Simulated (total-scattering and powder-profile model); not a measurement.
# FeGe₂: how vibrations blur the distances

FeGe₂ in the tetragonal space group I4/mcm, with a = 5.919 Å and c = 4.903 Å (computed by DFT). G(r) was computed for X-rays from the same positions with three strengths of thermal motion, and cut at Q = 27 Å⁻¹.

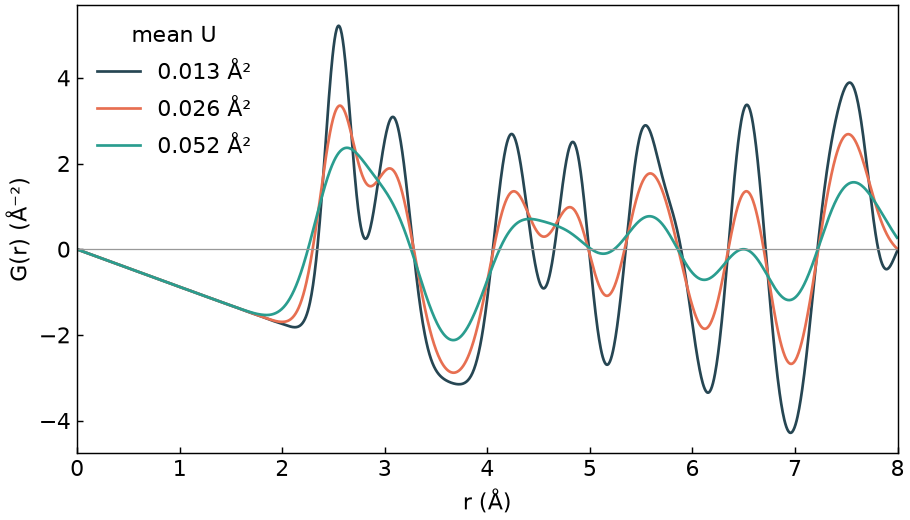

The highest peak shown, at 2.55 Å, sinks from 5.2 to 2.4 Å⁻² as the mean square displacement of the atoms (along one direction) goes from 0.013 to 0.052 Å². A pair's distance spreads by the displacements of both atoms, so its peak has the variance Uᵢ + Uⱼ; the number of pairs, and with it the area, stays. The model lets near neighbours move partly together, which keeps the first peaks sharper than the far ones.
